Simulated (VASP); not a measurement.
# Hf (Hafnium): pressure against volume scale, fitted and tested on a withheld row

System: Hf (Hafnium), 2 Hf in the cell, space group P6_3/mmc. From the study “A VASP study of Hf (Hafnium) (r2SCAN + rVV10): structure first, properties next”.

Method: r2SCAN with rVV10; plane waves and PAW (Hf_pv) (VASP 6.6.1). Settings shared by all rows: PAW datasets (Hf_pv), PAW release PBE 64, 8×8×5 k-mesh, ENCUT 400 eV, ISMEAR 1, SIGMA 0.2 eV. Spin-orbit coupling is left out, and with elements this heavy it would split and shift bands near the Fermi level. The k-sampling is coarse for a metal, so the Fermi level, pressures and the shape of the cell carry errors. Modes at Γ alone can't show that the crystal is stable at other wave vectors. All values are for a static lattice at zero temperature.

Computed values, one withheld:

| volume scale | pressure (GPa) |
| --- | --- |
| 0.94 | 8.03 |
| 0.96 | 5.14 |
| 0.98 | 2.47 |
| 1 | 0.00 |
| 1.02 | -2.27 |
| 1.04 | ? |
| 1.06 | -6.24 |

Q: What pressure should the row at volume scale = 1.04 hold? Fit a suitable law to the other rows.

**Law.** The bulk modulus is B = −dP/d ln V, and it changes with volume, so the pressure is fitted as a parabola in u = ln(V/1). In symbols, P = c0 + c1 u + c2 u², with pressure in GPa.

**Fit.** Least squares on 6 rows gives c0 = 0.0010821, c1 = -118.136 and c2 = 188.602.

| volume scale | u | computed | fit | computed − fit |
| --- | --- | --- | --- | --- |
| 0.94 | -0.061875 | 8.03 | 8.033 | -0.003 |
| 0.96 | -0.040822 | 5.14 | 5.138 | 0.002 |
| 0.98 | -0.020203 | 2.47 | 2.465 | 0.005 |
| 1 | 0 | 0.00 | 0.001 | -0.001 |
| 1.02 | 0.019803 | -2.27 | -2.264 | -0.006 |
| 1.06 | 0.058269 | -6.24 | -6.242 | 0.002 |

At V = 1, where u = 0, the slope gives B = −dP/d ln V = 118 GPa. The fit crosses zero pressure at u = 9.2e-6, V = 1.

Shape and fractional positions are held, so this modulus can lie above that of a cell free to relax.

**Prediction.** At volume scale = 1.04, u = 0.039221, so the law predicts -4.342 GPa. The computed value is -4.34 GPa, within one unit of its last digit of the prediction. The row lies between fitted rows, so this is an interpolation. The miss is of the size of the rounding of the printed values.

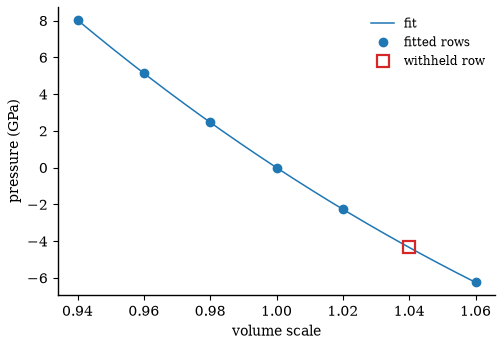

The rows, the fitted law and the withheld row.

Measured cost of this study's runs, whether or not they are used above (VASP, SCF, r2SCAN+rVV10, Hf, 2 atoms, k-mesh 8×8×5, cutoff 400 eV): 7 runs, 32 to 46 s each, on 2 MPI ranks of Intel Xeon 6975P-C (Granite Rapids), shared host.

[Hosts, paths, dates, database ids (printed as entryN), source tags and the programs' standing remarks are cut or masked in the printed files.]

[A measured line is paired with the nearest computed mode of its activity, which favours agreement.]

[In band tables of VASP the shares of atoms and orbitals are scaled to a sum of 1 inside the atoms' spheres.]
